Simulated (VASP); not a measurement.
# Electron bands of Al₂O₃, by element

Corundum (Al₂O₃) in the trigonal space group R3̄c, with a = 4.734 Å and c = 12.903 Å. Calculated in VASP with the TB-mBJ functional (6 × 6 × 6 k-points). The size of the dots shows how much of each state lies on each element, as shares of the weight projected on atoms.

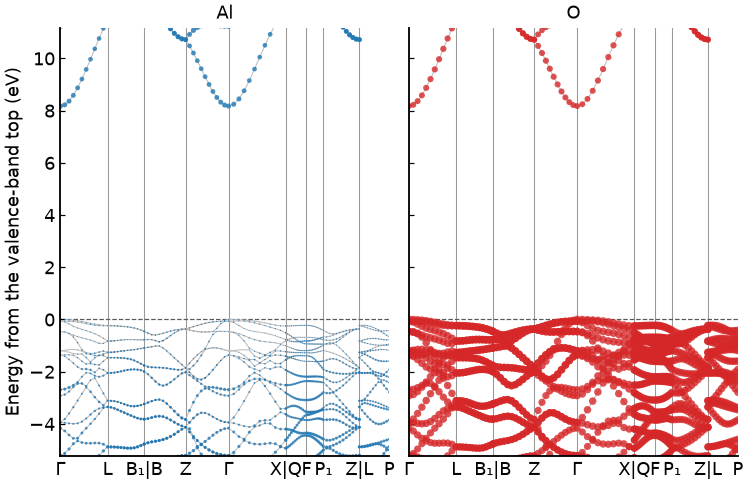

At the valence-band top, at Γ, 97 % of the weight lies on O and 3 % on Al. At the conduction-band bottom, at Γ, 58 % of the weight lies on O and 42 % on Al. Both band edges lie at Γ on this path. The gap is 8.17 eV and direct on this path, to within 0.01 eV.

Measured cost: 70 s on 8 MPI ranks of Intel Xeon 6975P-C (Granite Rapids), shared host (VASP, SCF and bands, TB-mBJ, Al2O3, 10 atoms, k-mesh 6×6×6, cutoff 520 eV).
